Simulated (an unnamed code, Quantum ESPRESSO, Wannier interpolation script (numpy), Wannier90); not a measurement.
## MgAu: spin Hall conductivity from Wannier functions

Aim: the intrinsic spin Hall conductivity of MgAu and its change with filling.

Calculated with the unnamed code; PBE, plane waves, spinors with spin–orbit coupling; Wannier interpolation.

The database entry behind the starting cell differs from later determinations by our own check (0.1 to 0.3 % short, probably kX units), so it need not match the best structure at ambient conditions.

### Step 1. The starting structure

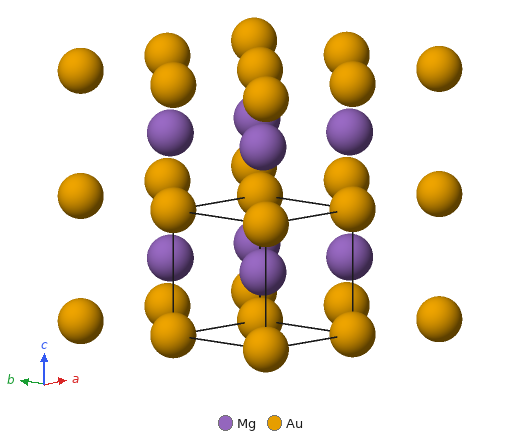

The cell as given, from a free direction (magnesium purple, gold orange). 2×2×2 cells are drawn. Some periodic images of atoms are drawn too.

The cell is taken from the Crystallography Open Database. 

### Step 2. Self-consistent run

A spin Hall current needs spin–orbit coupling here, so the states are spinors from the start. The run fixes the density and the energy scale for the windows of the Wannier step. A path through the zone is solved too, as a test for the model.

The input, input.yaml:

```yaml
crystal:
  lattice:
    - [3.259, 0.0, 0.0]
    - [0.0, 3.259, 0.0]
    - [0.0, 0.0, 3.259]
  atoms:
    - { symbol: Mg, position: [0.5, 0.5, 0.5] }
    - { symbol: Au, position: [0.0, 0.0, 0.0] }
kpoints:
  mp_grid: { grid: [7, 7, 7] }
  band_path:
    path:
      - [0.0, 0.0, 0.0]
      - [0.0, 0.5, 0.0]
      - [0.5, 0.5, 0.0]
      - [0.0, 0.0, 0.0]
      - [0.5, 0.5, 0.5]
      - [0.0, 0.5, 0.0]
    npoints: 15
scf:
  occupations: { method: fermi_dirac, width: 0.05 }
  n_extra_bands: 15
  max_iter: 120
hamiltonian:
  xc: pbe
  pseudopotentials: { kind: nc_fr }
magnetization:
  noncollinear: true
  spin_orbit: true
basis:
  ecutwfc: 910.0
output:
  write_bands: true
  eigenvalues: true
checkpoint:
  write: ck
```

The run is started by

```sh
dft run input.yaml --threads 2 --pin off --max-ram 6144MiB --backend cpu --events-out ev --progress --plain --runs-dir out
```

Numbers of over 12 decimals in the logs are rounded to 6 here.

Log:

```text
Warning: basis.ecutwfc = 910 eV is below the records' recommended 1142.878222 eV, and the density's cutoff is lower with it unless basis.ecutrho_ratio is high enough to keep the records' density cutoff: compare with a run at a higher cutoff
scf.n_extra_bands = 15 over 29 filled bands (N_el = 29.0): the run solves 44 bands
Engine: dft, aarch64-unknown-linux-gnu
Pseudopotentials: kind: nc_fr
Pseudopotential: Mg, nc_fr, valence charge 10, recommended cutoff 1142.878222 eV (normal), Mg.nc_fr.paw (PseudoDojo's, or run here from an input of PseudoDojo's: the run reads no file of this project's for it)
Pseudopotential: Au, nc_fr, valence charge 19, recommended cutoff 1034.032677 eV (normal), Au.nc_fr.paw (PseudoDojo's, or run here from an input of PseudoDojo's: the run reads no file of this project's for it)
Functional definition: PBE
  parameter kappa = 0.804
  parameter beta = 0.066725
  exchange = pbe_x(kappa = kappa, mu = beta*pi^2/3)
  correlation = pbe_c(beta = beta)
non-collinear run that drives no moment, with spin-orbit: no starting moment large enough to seed its density (crystal.atoms[].spin), no starting occupations that ask for one, no magnetisation constraint and no magnetic field, so the semilocal B_xc is pinned to zero
Crystal: 2 atoms, lattice volume = 34.614 Å³
Basis set: ecut = 910 eV, 2109 PW (Γ)
Bands: 44, of which v1, the nominal top of the filled ones, is band 29 counted from 1 (28 counted from 0)
Symmetry: 48 space group operations + 48 with time reversal
Magnetic group: BNS 221.93 (UNI 1595), of the structure as read, at distance tolerance 3.3e-5 Å
k-points: 20 of 343
Projection manifold: j_resolved (fully-relativistic pseudo-atomic orbitals)
Non-local potential: Mg, projectors of the file, l = 0: 2, l = 1: 4
Non-local potential: Au, projectors of the file, l = 0: 2, l = 1: 4, l = 2: 4, l = 3: 2
Initial density: superposition of atomic densities (chi_scale 0.1, normalization cell, long waves kept (reshape's long-wave potential 0.00 eV rms))
Initial wavefunctions: pseudopotential atomic-orbital guess
Functional: x = pbe(κ = 0.804, μ = 0.219515), c = pbe(β = 0.066725)
SCF iter   1: F=—  HF=-5639.990863 eV  |F-HF|=—  |Δ(HF+E_count)|=         —  Δρ=1.72e-1  dr2=1.32e1  dr2_m=0.00e0 (ungated)  ethr=3.10e-3  |M|=0.00e0 ∫|m|=0.00e0 μB  |m|>n=0.0e0 m-floor=0.0e0 τ_xc=0.0e0  β_m=0.30  ⟨swp⟩=9.5  Hψ=2644  notcnv=0  defer=50
preconditioner: auto → none  [insulator: Δε(μ)=0.545 eV  Ē_g=12.056 eV  σ=0.050 eV  W_gap=0.62  n_scr=6 (ndim 8)  ℏωp=22.8 eV  f_vac=0.000  D(μ)=0.76/eV (n_scr^D=6)  ε∞_Penn≈4.6]
SCF iter   2: F=—  HF=-5636.644098 eV  |F-HF|=—  |Δ(HF+E_count)|=    3.35e0  Δρ=4.09e-2  dr2=2.36e-1  dr2_m=0.00e0 (ungated)  ethr=3.10e-3  |M|=0.00e0 ∫|m|=0.00e0 μB  |m|>n=0.0e0 m-floor=0.0e0 τ_xc=0.0e0  β_m=0.30  ⟨swp⟩=4.2  Hψ=1046  notcnv=0  defer=158
SCF iter   3: F=—  HF=-5636.566398 eV  |F-HF|=—  |Δ(HF+E_count)|=   7.77e-2  Δρ=2.44e-2  dr2=7.82e-2  dr2_m=0.00e0 (ungated)  ethr=8.14e-4  |M|=0.00e0 ∫|m|=0.00e0 μB  |m|>n=0.0e0 m-floor=0.0e0 τ_xc=0.0e0  β_m=0.50  ⟨swp⟩=2.5  Hψ=706  notcnv=0  defer=162
SCF iter   4: F=—  HF=-5636.536876 eV  |F-HF|=—  |Δ(HF+E_count)|=   2.95e-2  Δρ=5.00e-3  dr2=2.71e-3  dr2_m=0.00e0 (ungated)  ethr=2.70e-4  |M|=0.00e0 ∫|m|=0.00e0 μB  |m|>n=0.0e0 m-floor=0.0e0 τ_xc=0.0e0  β_m=0.71  ⟨swp⟩=3.0  Hψ=819  notcnv=0  defer=162
SCF iter   5: F=—  HF=-5636.537196 eV  |F-HF|=—  |Δ(HF+E_count)|=   3.19e-4  Δρ=1.10e-3  dr2=3.97e-4  dr2_m=0.00e0 (ungated)  ethr=9.35e-6  |M|=0.00e0 ∫|m|=0.00e0 μB  |m|>n=0.0e0 m-floor=0.0e0 τ_xc=0.0e0  β_m=0.65  ⟨swp⟩=2.0  Hψ=573  notcnv=0  defer=162
SCF iter   6: F=—  HF=-5636.537092 eV  |F-HF|=—  |Δ(HF+E_count)|=   1.03e-4  Δρ=2.56e-4  dr2=2.39e-5  dr2_m=0.00e0 (ungated)  ethr=1.37e-6  |M|=0.00e0 ∫|m|=0.00e0 μB  |m|>n=0.0e0 m-floor=0.0e0 τ_xc=0.0e0  β_m=0.75  ⟨swp⟩=2.1  Hψ=540  notcnv=0  defer=162
SCF iter   7: F=—  HF=-5636.537212 eV  |F-HF|=—  |Δ(HF+E_count)|=   1.20e-4  Δρ=2.05e-5  dr2=1.56e-7  dr2_m=0.00e0 (ungated)  ethr=8.23e-8  |M|=0.00e0 ∫|m|=0.00e0 μB  |m|>n=0.0e0 m-floor=0.0e0 τ_xc=0.0e0  β_m=0.86  ⟨swp⟩=2.2  Hψ=570  notcnv=0  defer=162
SCF iter   8: F=-5636.537212 eV  HF=-5636.537212 eV  |F-HF|=4.07e-10  |Δ(HF+E_count)|=   2.92e-9  Δρ=2.60e-6  dr2=6.73e-10  dr2_m=0.00e0 (ungated)  ethr=3.45e-10  |M|=0.00e0 ∫|m|=0.00e0 μB  |m|>n=0.0e0 m-floor=0.0e0 τ_xc=0.0e0  ⟨swp⟩=15.2  Hψ=2606  notcnv=0
SCF 1 converged in 8 iterations: F = -5636.537212 eV  dr2 = 6.73e-10
NSCF: frozen V_eff on 76 k-points
SCF converged after 8 iterations
Magnetization: |M| = 0.0000 μB,  M = (+0.0000, +0.0000, +0.0000) μB
Absolute magnetization: 0.0000 μB (∫|m|)
  site 0: m = (+0.0000, +0.0000, +0.0000) μB, |m| = 0.0000 μB  (R = 1.16 Å)
  site 1: m = (+0.0000, +0.0000, +0.0000) μB, |m| = 0.0000 μB  (R = 1.16 Å)
Free energy (F): -5636.537212 eV
Harris-Foulkes:  -5636.537212 eV  (|F-HF|=4.07e-10)
Internal energy: -5636.532434 eV  (E = F + TS)
E sigma→0 (E₀):  -5636.534823 eV
Entropy (-TS):   -0.004778 eV (-2.389 meV/atom)
Fermi energy:    14.437035 eV
--- Per-component energies (eV) ---
  E_band       = -614.820867
  E_kinetic    = 2081.642916
  E_local      = -4161.738020  (includes V_loc(G=0)·N_el)
  E_nonlocal   = -428.881638
  E_hartree    = 1341.489736
  E_xc         = -906.182976
  E_vxc        = -788.823064  (∫ρ·V_xc dr)
  E_ewald      = -3562.862453
  E_smearing   = -0.004778  (= −TS)
  E_closure    = -0.000000  (closes the sum)
  Σ components = -5636.537212   (vs F -5636.537212, Δ=0.00e0)
--- Band table (eV; the first three rows and the last of 20) ---
  k-point 0: bands = [... 25 lower, 10.2646, 10.9797, 10.9797, 18.9796, 18.9796, 20.1257, 20.1257, 20.1257, ... 11 higher]
  k-point 1: bands = [... 25 lower, 10.2363, 10.8863, 10.8863, 17.5476, 17.5476, 19.8517, 19.8517, 20.5737, ... 11 higher]
  k-point 2: bands = [... 25 lower, 10.1218, 10.7629, 10.7629, 14.6946, 14.6946, 20.8869, 20.8869, 21.7311, ... 11 higher]
  k-point 19: bands = [... 25 lower, 11.0701, 14.0754, 14.0754, 16.0352, 16.0352, 16.8502, 16.8502, 18.1680, ... 11 higher]
```

Elapsed: 21 s, on 2 threads of Arm Neoverse V2, shared host; peak memory 0.56 GiB.

Numbers from this step:

| Quantity | Value |
| --- | --- |
| Fermi energy | 14.44 eV |

The run, held to time reversal, converged; its Fermi energy lies at 14.44 eV on this program's zero.

The cutoff lies under the one recommended for these potentials, to save time; total energies need not be converged at it.

### Step 3. Overlaps and projections

Hall sums need up to millions of k-points, far too many to solve directly. Wannier functions carry the Hamiltonian from a coarse mesh to any point. States in the frozen window are kept exactly on the mesh, and the wide outer window gives the s and p orbitals states to project on.

Trial orbitals: Mg 3s, Mg 3p, Au 6s, Au 6p and Au 5d (26 spinor functions). The windows are counted from the Fermi energy of the run before: outer to 37.2 eV above it, frozen to 3.0 eV.

input.yaml, the sections that differ from step 2:

```yaml
kpoints:
  mp_grid: { grid: [7, 7, 7] }
checkpoint:
  read: ck
  post_process_only: true
output:
  wannier:
    kmesh: [4, 4, 4]
    projections:
      - { species: Mg, l: s, shell: 3 }
      - { species: Mg, l: p, shell: 3 }
      - { species: Au, l: s, shell: 6 }
      - { species: Au, l: p, shell: 6 }
      - { species: Au, l: d, shell: 5 }
    seedname: w
    disentanglement: { window: [5.09, 51.62], frozen_window: [5.09, 17.44] }
# crystal, scf, hamiltonian, magnetization, basis: as in step 2
```

Log:

```text
[...]
Mg: the file doesn't list 3p, so it is added from the neutral free atom
Au: the file doesn't list 6p, so it is added from the neutral free atom
[...]
Crystal: 2 atoms, lattice volume = 34.614 Å³
Basis set: ecut = 910 eV, 2109 PW (Γ)
Bands: 44, of which v1, the nominal top of the filled ones, is band 29 counted from 1 (28 counted from 0)
Symmetry: 48 space group operations + 48 with time reversal
[...]
k-points: 20 of 343
Projection manifold: j_resolved (fully-relativistic pseudo-atomic orbitals)
[...]
Stability of the state it starts from, as read at its close in the noncollinear treatment: not read negative (Ritz values of 1 − χ₀K, real part plus size of imaginary part, from 0.93 to 1.0, by its mixing steps under the symmetry group of the SCF that read it)
[...]
NSCF: frozen V_eff on 20 k-points
SCF 1: post-processed at a frozen density
[...]
WARN: eigensolver did not converge (k=0): 2 band(s) unlocked after 20 sweeps at ethr=2.93e-12 eV (storage-precision floor; scheduled 1.00e-12 eV) (lowest unlocked band 40, counted from 0; max residual 1.45e-2 eV among the unlocked bands, 1.45e-2 eV over every band; other slots of this pass that fall short are told together in one closing line; warning suppressed until the next SCF loop or pass starts)
WARN: eigensolver did not converge in 8 slots of this pass, the one above among them; of largest residual over every band (k=11): 2 band(s) unlocked (lowest unlocked band 42, counted from 0; max residual 2.25e-1 eV among the unlocked bands, 2.25e-1 eV over every band); of lowest unlocked band (k=0): band 40
the Wannier pass solved 12 of the 64 points of its mesh, and has the states at the others by symmetry: states obtained by the crystal's operations at points that were solved too leave a residual of 6.15e-13 eV (read by the count's bands and the next), within 5.56e-6 eV
[...]
post-processed at a frozen density (a non-self-consistent diagonalisation pass)
Frozen density: held to its close (this run's Kohn–Sham map moves it by 0.989 times the closing residual that it is held to, a close tighter than 2.5e-8 e/Å³ being held as that figure; up to 4 times is held)
Magnetization: |M| = 0.0000 μB,  M = (+0.0000, +0.0000, +0.0000) μB
Absolute magnetization: 0.0000 μB (∫|m|)
  site 0: m = (+0.0000, +0.0000, +0.0000) μB, |m| = 0.0000 μB  (R = 1.16 Å)
  site 1: m = (+0.0000, +0.0000, +0.0000) μB, |m| = 0.0000 μB  (R = 1.16 Å)
Free energy (F): -5636.537212 eV
[...]
Internal energy: -5636.532434 eV  (E = F + TS)
E sigma→0 (E₀):  -5636.534823 eV
Entropy (-TS):   -0.004778 eV (-2.389 meV/atom)
Fermi energy:    14.437035 eV
[...]
--- Band table (eV; the first three rows and the last of 20) ---
  k-point 0: bands = [... 25 lower, 10.2646, 10.9797, 10.9797, 18.9796, 18.9796, 20.1257, 20.1257, 20.1257, ... 11 higher]
  k-point 1: bands = [... 25 lower, 10.2363, 10.8863, 10.8863, 17.5476, 17.5476, 19.8517, 19.8517, 20.5737, ... 11 higher]
  k-point 2: bands = [... 25 lower, 10.1218, 10.7629, 10.7629, 14.6946, 14.6946, 20.8869, 20.8869, 21.7311, ... 11 higher]
  k-point 19: bands = [... 25 lower, 11.0701, 14.0754, 14.0754, 16.0352, 16.0352, 16.8502, 16.8502, 18.1680, ... 11 higher]
```

It took 41 s on 2 threads; peak memory 0.73 GiB; 81 s of CPU time.

The run warns that some states missed the solver's threshold; the test on the path below shows whether that reached the model.

The run wrote the overlaps, projections and energies for the next step.

### Step 4. Berry-phase sums

Now the model is summed over the zone. Several meshes show the convergence; the finer ones use the symmetry of the state to skip equivalent points.

A script picks the subspace from the projections, lowers the spread by a short descent, and takes spin and orbital operators from the orthonormalised projections. Pairs of states closer than 0.02 eV are damped in the spin and orbital sums (the key broadening serves the optics alone). Meshes are rounded to multiples of the Wannier mesh, and the results are averaged over the point group, which imposes its zeros and equalities. The tops of the windows are set anew from the energies on the Wannier mesh. 

The input, berry.in:

```
seed = w
model = projections
fermi_energy = 14.43704
temperature = 300
threads = 2
electrons = 13
meshes = 32 32 32  64 64 64  96 96 96
reduce_mesh = true
outer_window = 5.09 50.99
frozen_window = 5.09 17.44
subspace_iterations = 15
spread_steps = 150
start = atomic
broadening = 0.05
bands_file = bands.tsv
path = 0 0 0  0 0.5 0  0.5 0.5 0  0 0 0  0.5 0.5 0.5  0 0.5 0
check_window = 1.5
```

The run is started by

```sh
python berry.py berry.in
```

Log:

```text
Wannier interpolation of Berry-phase quantities

 bands 84, functions 26, k-points 64 (4 4 4), neighbours 6
 states in the outer window: 56 to 66; frozen: 12 to 18
 subspace: Omega_I = 22.0579 A^2 after 15 iterations; least singular value of the projections 9.30e-02; spread descent 43 steps; share on the trial orbitals 0.9828
 total spread 36.2160 A^2
   n      centre (A)                     spread (A^2)
   1    1.6295    1.6295    1.6295     1.5782
   2    1.6295    1.6295    1.6295     1.5782
   3    1.6295    1.6295    1.6295     1.6573
   4    1.6295    1.6295    1.6295     1.6573
   5    1.6295    1.6295    1.6295     1.6575
   6    1.6295    1.6295    1.6295     1.6575
[...]
sums are averaged over 96 operations of the point group (48 with time reversal)
 Fermi level of the model for 13 electrons at 300 K: 14.2684 eV (-169 meV from the typed one)

 bands on the path within 1.5 eV of the Fermi level: miss against the run's own, r.m.s. 127.3 meV, largest 348 meV (158 levels)
 model ready after 7 s

 anomalous Hall conductivity at the Fermi level (S/cm)
   mesh            T = 0: yz          zx          xy    |  T: yz          zx          xy       seconds   points summed
   32   32   32          0.0         0.0         0.0  |         0.0         0.0         0.0      17.6     32768
   64   64   64          0.0         0.0         0.0  |         0.0         0.0         0.0       5.6     10560
   96   96   96          0.0         0.0         0.0  |         0.0         0.0         0.0      15.8     29120
 mesh 32 32 32: spin Hall z:xy x:yz y:zx     364.4     364.4     364.4; orbital    -318.6    -318.6    -318.6; Nernst   0.000   0.000   0.000
 mesh 64 64 64: spin Hall z:xy x:yz y:zx     361.2     361.2     361.2; orbital    -319.9    -319.9    -319.9; Nernst   0.000   0.000   0.000
 mesh 96 96 96: spin Hall z:xy x:yz y:zx     362.0     362.0     362.0; orbital    -319.3    -319.3    -319.3; Nernst   0.000   0.000   0.000
 largest part removed by the averaging on the shifted mesh 32 32 32 (noise of model and mesh): ahc 0, shc 13, ohc 12

 at the Fermi level, T = 300 K: states below 13.000, density of states 0.564 /eV a cell
[...]
plasma energies xx yy zz (eV):    8.422    8.422    8.422
[...]
spin Hall conductivity ((hbar/e) S/cm); rows current, columns field
   x         0.0        0.0        0.0
             0.0        0.0      362.0
             0.0     -362.0        0.0
   y         0.0        0.0     -362.0
             0.0        0.0        0.0
           362.0        0.0        0.0
   z         0.0      362.0        0.0
          -362.0        0.0        0.0
             0.0        0.0        0.0
 orbital (atom-centred) Hall conductivity ((hbar/e) S/cm); rows current, columns field
   x         0.0        0.0        0.0
             0.0        0.0     -319.3
             0.0      319.3        0.0
   y         0.0        0.0      319.3
             0.0        0.0        0.0
          -319.3        0.0        0.0
   z         0.0     -319.3        0.0
           319.3        0.0        0.0
             0.0        0.0        0.0
[...]
done after 46 s
```

The job ended after 46 s (2 threads; peak memory 0.26 GiB).

The model misses the run's bands near the Fermi energy by more than 50 meV r.m.s. or 400 meV, so its sums are not taken as properties.

This step gave:

```
least singular value of the projections            : 0.09296
miss along the path near the Fermi energy, r.m.s.  : 0.1273 eV
miss along the path near the Fermi energy, largest : 0.3482 eV
```

(Part 1 of 2 ends here.)

[Logs and program files are shortened in this print: banners, set-up blocks, solver, clock and traceback lines can be left out without a mark of their own.]

[Logs are printed without paths, hosts, clocks, repeated set-up lines and the standing remarks that a program may print on its own settings, such as how far it seeks lower states.]

[Hosts, paths, dates, database ids (printed as entryN), source tags and the programs' standing remarks are cut or masked in the printed files.]

[Where a cell is said to come from a database of computed structures, the database is the Materials Project.]

[Lattice constants of own cells that a recipe calls measured were typed without a cited source.]

[This study's Quantum ESPRESSO runs used version 7.5.]
